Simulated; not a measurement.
W₂Si₄CO: single-point calculation

System: W₂Si₄CO (slab, 8 atoms in the cell).
Method: DFT, PBEsol, plane waves, PAW, no spin polarisation.

The structure derives from an entry of the Crystallography Open Database. Figures and captions count atoms from 1; the log counts them from 0 in places.

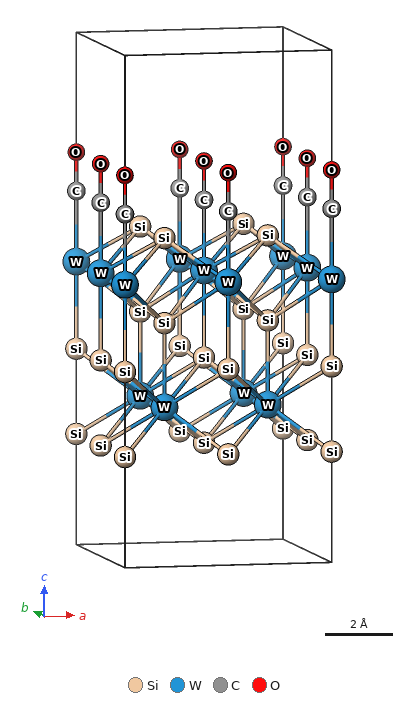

*The structure as given in the input (ball-and-stick view of the 2 × 2 repeat of the cell, with the vacuum cut short, seen slightly off an axis).*

**Results in brief**

```csv
quantity,value
outcome,converged
electrons treated,54
free energy,−23804.3602 eV
Fermi energy,1.964 eV
gap on the k-point mesh,none (metallic)
largest force (length of the vector),0.707 eV/Å
hardware,"1 thread of AMD EPYC (Zen 3), 32 GiB of memory available, shared host"
wall time,46 s
peak memory,0.49 GiB
```

**Remarks**

Settings chosen away from the usual ones: scf.eigensolver.kind set to davidson; basis.precision set to f64. Spin–orbit coupling is left out, which matters for W.

**Input file**
```yaml
crystal:
  lattice:
    - [3.2024995627, 0.0, 0.0]
    - [0.0, 3.2024995627, 0.0]
    - [0.0, 0.0, 26.6448902235]
  atoms:
    - { symbol: Si, position: [0.0, 0.0, 0.3190105093] }
    - { symbol: W, position: [0.5, 0.5, 0.3675568523] }
    - { symbol: Si, position: [0.0, 0.0, 0.4161031953] }
    - { symbol: Si, position: [0.5, 0.5, 0.4634955692] }
    - { symbol: W, position: [0.0, 0.0, 0.5153302767] }
    - { symbol: Si, position: [0.5, 0.5, 0.560360491] }
    - { symbol: C, position: [0.0, 0.0, 0.595785682] }
    - { symbol: O, position: [0.0, 0.0, 0.6400551514] }
basis:
  ecutwfc: 420
  precision: f64
kpoints:
  mp_grid: { grid: [9, 9, 1] }
hamiltonian:
  xc: pbesol
scf:
  occupations: { method: gaussian, width: 0.1 }
  eigensolver: { kind: davidson }
output:
  forces: true
  eigenvalues: true
efield:
  axis: 3
  dipole_correction: true
  ramp_width: 0.04
```

Command:
```bash
dft run input.yaml --threads 1 --pin off --max-ram 2560MiB --backend cpu --events-out ev --progress --plain --runs-dir out
```

**What the program printed**
```
Engine: dft, x86_64-unknown-linux-gnu
Pseudopotentials: kind: paw
Pseudopotential: Si, paw, valence charge 4, recommended cutoff 420 eV (normal), Si.paw
Pseudopotential: W, paw, valence charge 14, recommended cutoff 420 eV (normal), W.paw
Pseudopotential: C, paw, valence charge 4, recommended cutoff 420 eV (normal), C.paw
Pseudopotential: O, paw, valence charge 6, recommended cutoff 420 eV (normal), O.paw
Functional definition: PBEsol
  exchange = pbesol_x
  correlation = pbesol_c
Crystal: 8 atoms, lattice volume = 273.270 Å³
Basis set: ecut = 420 eV, 5329 PW (Γ), exchange–correlation on 48×48×360 points (8 copies of the dense FFT grid, shifted against one another)
Bands: 35, of which v1, the nominal top of the filled ones, is band 27 counted from 1 (26 counted from 0)
Symmetry: 8 space group operations
Space group: P4mm (ITA 99), of the structure as read, at distance tolerance 6.5e-5 Å
k-points: 15 of 81
Non-local potential: Si, projectors of the file, l = 0: 2, l = 1: 2, l = 2: 2
Non-local potential: W, projectors of the file, l = 0: 3, l = 1: 2, l = 2: 2, l = 3: 1
Non-local potential: C, projectors of the file, l = 0: 2, l = 1: 2, l = 2: 1
Non-local potential: O, projectors of the file, l = 0: 2, l = 1: 2, l = 2: 1
PAW form: soft (Blöchl's): semilocal exchange-correlation on the pseudo side does not see the compensation charge
PAW frozen core: Si, regenerated for the run's functional, and the local potential with it (the file was generated under x = pbe(κ = 0.804, μ = 0.2195149727645171), c = pbe(β = 0.06672455060314922))
PAW frozen core: W, regenerated for the run's functional, and the local potential with it (the file was generated under x = pbe(κ = 0.804, μ = 0.2195149727645171), c = pbe(β = 0.06672455060314922))
PAW frozen core: C, regenerated for the run's functional, and the local potential with it (the file was generated under x = pbe(κ = 0.804, μ = 0.2195149727645171), c = pbe(β = 0.06672455060314922))
PAW frozen core: O, regenerated for the run's functional, and the local potential with it (the file was generated under x = pbe(κ = 0.804, μ = 0.2195149727645171), c = pbe(β = 0.06672455060314922))
PAW one-centre angular grid: Si, 110 points (default); XC on 64 Gauss nodes
PAW one-centre angular grid: W, 590 points (default); XC on 64 Gauss nodes
PAW one-centre angular grid: C, 110 points (default); XC on 64 Gauss nodes
PAW one-centre angular grid: O, 110 points (default); XC on 64 Gauss nodes
Initial density: superposition of atomic densities (neutral atoms: chi_scale 0, normalization atom), corrected by the library's trained network
Initial wavefunctions: pseudopotential atomic-orbital guess
Functional: x = pbesol(κ = 0.804, μ = 0.12345679012345678), c = pbesol(β = 0.046)
SCF iter   1: F=—  HF=-23804.484184 eV  |F-HF|=—  |Δ(HF+E_count)|=         —  Δρ=9.24e-3  dr2=1.47e0  ethr=1.77e-3  p=-0.065 e·Å  D=-4.29e-2 V/Å  ΔV_dip=1.14 eV  dr2_dipole=2.76e-2  V_vac-E_F(+/−)=6.33/5.18 eV  ⟨swp⟩=10.9  Hψ=2577  notcnv=0
efield: sawtooth ramp at fractional position 0.9595 (placed from the atoms, in the widest stretch of the axis that holds none; the zero of the levels goes with the place), width 0.0400; the density the first Hamiltonian is built on has a dipole p = -0.065 e·Å; the dipole correction subtracts the counter field D = -4.29e-2 V/Å, which shifts the + side's vacuum level by +1.14 eV against the − side's; the planar-averaged density in the ramp window peaks in size at 1.1e-5 e/Å³
preconditioner: auto → LDOS  [metal: Δε(μ)=0.085 eV  Ē_g=7.657 eV  σ=0.100 eV  W_gap=0.42  n_scr=36 (ndim 8)  ℏωp=13.5 eV  f_vac=0.573  D(μ)=2.58/eV (n_scr^D=10)  β→1.0]
SCF iter   2: F=—  HF=-23804.488494 eV  |F-HF|=—  |Δ(HF+E_count)|=   4.31e-3  Δρ=1.05e-2  dr2=1.39e0  ethr=1.77e-3  p=-0.059 e·Å  D=-3.88e-2 V/Å  ΔV_dip=1.03 eV  dr2_dipole=3.80e-2  V_vac-E_F(+/−)=5.72/4.69 eV  ⟨swp⟩=5.5  Hψ=1463  notcnv=0  defer=2
iter 3 solved again at ethr=3.17e-5 eV; its pass at ethr=1.77e-3 eV (dr2=1.71e-2 eV) is discarded
SCF iter   3: F=—  HF=-23804.360991 eV  |F-HF|=—  |Δ(HF+E_count)|=   1.28e-1  Δρ=1.09e-3  dr2=1.73e-2  ethr=3.17e-5  p=-0.073 e·Å  D=-4.80e-2 V/Å  ΔV_dip=1.28 eV  dr2_dipole=7.15e-3  V_vac-E_F(+/−)=6.03/4.75 eV  ⟨swp⟩=3.5  Hψ=2325  notcnv=0
SCF iter   4: F=—  HF=-23804.360423 eV  |F-HF|=—  |Δ(HF+E_count)|=   5.68e-4  Δρ=4.89e-4  dr2=2.11e-3  ethr=3.17e-5  p=-0.079 e·Å  D=-5.21e-2 V/Å  ΔV_dip=1.39 eV  dr2_dipole=4.99e-4  V_vac-E_F(+/−)=6.02/4.64 eV  ⟨swp⟩=2.5  Hψ=949  notcnv=0
SCF iter   5: F=—  HF=-23804.360224 eV  |F-HF|=—  |Δ(HF+E_count)|=   1.98e-4  Δρ=1.58e-4  dr2=2.14e-4  ethr=3.91e-6  p=-0.081 e·Å  D=-5.34e-2 V/Å  ΔV_dip=1.42 eV  dr2_dipole=6.87e-6  V_vac-E_F(+/−)=6.04/4.62 eV  ⟨swp⟩=3.7  Hψ=1072  notcnv=0
SCF iter   6: F=—  HF=-23804.360247 eV  |F-HF|=—  |Δ(HF+E_count)|=   2.23e-5  Δρ=5.31e-5  dr2=2.46e-5  ethr=3.96e-7  p=-0.081 e·Å  D=-5.37e-2 V/Å  ΔV_dip=1.43 eV  dr2_dipole=3.38e-7  V_vac-E_F(+/−)=6.04/4.61 eV  ⟨swp⟩=3.1  Hψ=1018  notcnv=0
SCF iter   7: F=—  HF=-23804.360167 eV  |F-HF|=—  |Δ(HF+E_count)|=   8.00e-5  Δρ=1.94e-5  dr2=3.42e-6  ethr=4.56e-8  p=-0.081 e·Å  D=-5.39e-2 V/Å  ΔV_dip=1.44 eV  dr2_dipole=4.85e-9  V_vac-E_F(+/−)=6.04/4.61 eV  ⟨swp⟩=3.9  Hψ=1079  notcnv=0
SCF iter   8: F=—  HF=-23804.360167 eV  |F-HF|=—  |Δ(HF+E_count)|=   2.21e-7  Δρ=5.85e-6  dr2=1.57e-7  ethr=6.34e-9  p=-0.081 e·Å  D=-5.40e-2 V/Å  ΔV_dip=1.44 eV  dr2_dipole=2.48e-9  V_vac-E_F(+/−)=6.04/4.61 eV  ⟨swp⟩=3.2  Hψ=1073  notcnv=0
SCF iter   9: F=-23804.360167 eV  HF=-23804.360167 eV  |F-HF|=1.64e-8  |Δ(HF+E_count)|=   2.60e-7  Δρ=2.32e-6  dr2=4.27e-8  ethr=2.92e-10  p=-0.082 e·Å  D=-5.40e-2 V/Å  ΔV_dip=1.44 eV  dr2_dipole=1.18e-9  V_vac-E_F(+/−)=6.04/4.60 eV  ⟨swp⟩=4.4  Hψ=1247  notcnv=0
the search or the solves at the SCF's close seem to have found levels that the self-consistency loop had missed (the run counts 1). By its estimate they hold under 1e-12 electrons; where the run keeps them, the occupations were computed again with them
SCF 1 converged in 9 iterations: F = -23804.360167 eV  dr2 = 4.27e-8
  Residual-converged pass: ⟨swp⟩=4.3  Hψ=1383  notcnv=0  max |occ|·‖R‖ = 6.3e-6 eV (tolerance 6.7e-6 eV)  dr2=4.48e-8  dr2_onsite=3.15e-10  max |Δocc| = 5.0e-9
  greatest PAW one-centre occupation: 1.000 electrons in one spin orbital (limit 2), on the W atom at site 4 (counted from 0), in its partial waves of l = 0
SCF converged after 9 iterations
Free energy (F): -23804.360167 eV
Harris-Foulkes:  -23804.360167 eV  (|F-HF|=1.64e-8)
Internal energy: -23804.341131 eV  (E = F + TS)
E sigma→0 (E₀):  -23804.350649 eV
Entropy (-TS):   -0.019037 eV (-2.380 meV/atom)
Fermi energy:    1.963911 eV
Dipole field:    D = -0.053947 V/Å  (p = -0.081470 e·Å, saw-weighted, corrected)
Work function:   Φ+ = 6.0430 eV   Φ− = 4.6056 eV
Levels:          The Fermi level and band energies are counted from a zero that moves with the ramp; work functions are not
--- Per-component energies (eV) ---
  E_band       = -886.425860
  E_kinetic    = 1336.472175
  E_local      = -50258.325718  (includes V_loc(G=0)·N_el)
  E_nonlocal   = 186.295841
  E_hartree    = 24489.267927
  E_xc         = -873.462284
  E_vxc        = -822.058643  (∫ρ·V_xc dr)
  E_paw        = -19115.335774  (= ΣΔE_a)
  E_vpaw       = -306.981091  (= ΣTr[D̂ρ^β])
  E_aug_tail   = 0.002310  (compensation charges beyond the density's cutoff)
  E_efield     = 0.002197  (sawtooth field / dipole correction)
  E_vefield    = -0.390881  (∫n·V_field dr)
  E_ewald      = 20430.115980
  E_core_change = 0.626215  (= ΣΔE_core)
  E_smearing   = -0.019037  (= −TS)
  E_closure    = -0.000000  (closes the sum)
  Σ components = -23804.360167   (vs F -23804.360167, Δ=0.00e0)
--- Forces (eV/Å), atoms counted from 1 ---
  atom   1  Si    -0.00000000     0.00000000     0.23617470
  atom   2  W     -0.00000000     0.00000000     0.46662107
  atom   3  Si     0.00000000     0.00000000    -0.70743632
  atom   4  Si    -0.00000000     0.00000000     0.00090424
  atom   5  W      0.00000000     0.00000000     0.01803738
  atom   6  Si     0.00000000     0.00000000    -0.00737754
  atom   7  C     -0.00000000     0.00000000     0.00244717
  atom   8  O     -0.00000000     0.00000000    -0.00940459
  max |Σ_I F_I| component: 3.39e-5 eV/Å
--- Band table (eV; the first three rows and the last of 15) ---
  k-point 0: bands = ["-72.0626", "-71.6326", "-36.5002", "-36.2952", "-36.2952", "-35.9348", "-35.8919", "-35.8919", "-21.4609", "-11.8509", "-10.5061", "-8.6269", "-6.9559", "-5.3846", "-4.2503", "-4.2503", "-3.9288", "-1.9309", "-1.4151", "-1.1123", "-0.5330", "-0.5330", "0.6548", "0.6548", "2.2002", "2.3293", "2.3293", "2.3911", "2.4463", "2.8985", "3.4307", "4.1901", "4.1901", "5.5749", "6.0147"]
  k-point 1: bands = ["-72.0616", "-71.6316", "-36.4971", "-36.3222", "-36.2927", "-35.9318", "-35.9187", "-35.8894", "-21.4455", "-11.6613", "-10.3476", "-8.4652", "-6.8587", "-5.3993", "-4.5003", "-4.2194", "-3.8501", "-2.1324", "-1.5856", "-1.3371", "-0.8445", "-0.4341", "0.3815", "0.6273", "1.5877", "1.9059", "1.9151", "2.2595", "2.9423", "3.2412", "3.5165", "4.0230", "4.9176", "5.4699", "5.9939"]
  k-point 2: bands = ["-72.0593", "-71.6293", "-36.4893", "-36.3898", "-36.2863", "-35.9861", "-35.9242", "-35.8830", "-21.4063", "-11.1111", "-9.9021", "-7.9879", "-6.6858", "-5.5308", "-4.9646", "-4.1391", "-3.9654", "-3.0655", "-2.1122", "-1.6622", "-0.8818", "-0.2102", "-0.0509", "0.2002", "0.8787", "1.3271", "1.7420", "2.2241", "3.1509", "3.6366", "3.7504", "4.0471", "5.0574", "5.6306", "5.8995"]
  k-point 14: bands = ["-72.0473", "-71.6172", "-36.4843", "-36.4836", "-36.4518", "-36.0803", "-36.0796", "-35.8872", "-21.2201", "-7.8856", "-7.5763", "-7.1968", "-6.1137", "-6.0107", "-5.2624", "-4.7593", "-4.6313", "-3.5997", "-2.7027", "-2.2352", "-2.2272", "-1.8687", "-1.6836", "-0.7775", "-0.2566", "-0.1803", "0.4317", "2.7011", "3.6570", "3.7403", "4.3397", "4.7129", "5.0449", "5.0743", "5.5381"]
```

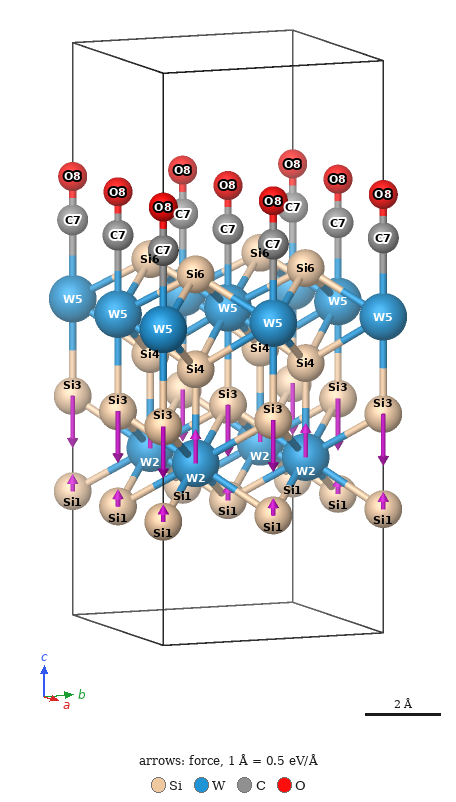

*Forces on the atoms as pink arrows (ball-and-stick view of the 2 × 2 repeat of the cell, with the vacuum cut short, seen slightly off an axis; atoms are numbered from 1 in the order of the input); the smallest are left out.*

The largest act on Si3 (0.71 eV/Å); W2 (0.47 eV/Å); Si1 (0.24 eV/Å). The geometry is not a stationary point of this energy.
